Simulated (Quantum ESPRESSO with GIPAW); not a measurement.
# ³¹P powder pattern of Na₂PHO₄ at rest

Na₂PHO₄ (space group P2₁/c, No. 14). GIPAW with PBEsol, as programmed for Quantum ESPRESSO, gave the shielding tensors, with the atoms as given. Shifts (zero: 85 % H₃PO₄ in water) follow from the shieldings by a line fitted to 5 measured values of other solids, which scatter about it by 0.8 ppm. The plot shows what the P site would give in a powder that doesn't spin, from the shielding tensor alone; couplings to other nuclei are left out, and 1.7 ppm of broadening is added. The tensor is scaled by the slope of the line, as the shift is.

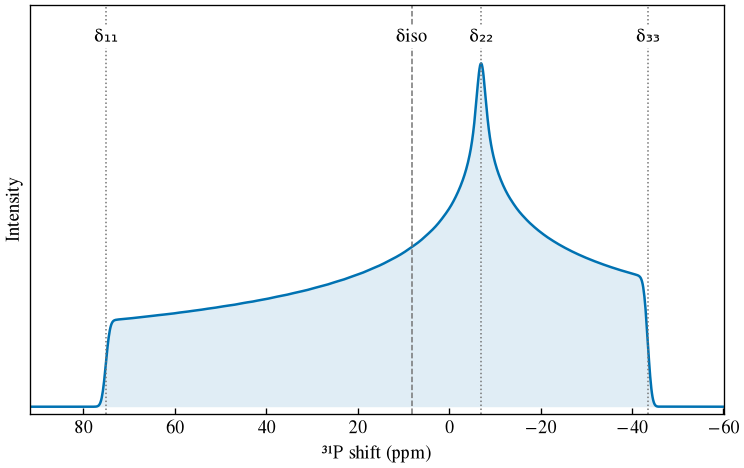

Each P atom has four O at 1.52 to 1.63 Å, none of them bridging. The pattern begins at δ₁₁ = 75.1 ppm, peaks at δ₂₂ = −7.0 ppm and ends at δ₃₃ = −43.4 ppm: the shifts with the field along each of the tensor's own axes. The span is 118.5 ppm and the skew −0.38; the mean of the three, 8.2 ppm, is where the line stands under fast magic-angle spinning.

Values given without a source come from calculations.

Measured cost of this study's runs, whether or not they are used above (PBEsol, Na2PHO4, 32 atoms, k-mesh 3×2×2, cutoff 75 Ry), all on 8 MPI ranks of Arm Neoverse V2, shared host:

| program | run | wall time |
| --- | --- | --- |
| Quantum ESPRESSO's pw.x | SCF | 4 min |
| Quantum ESPRESSO's gipaw.x | NMR shieldings | 30 min |

Each time is that of one step. Some steps read the files of earlier runs, which need not all be listed here.

[This study's Quantum ESPRESSO runs used a patched development version (8.0dev).]
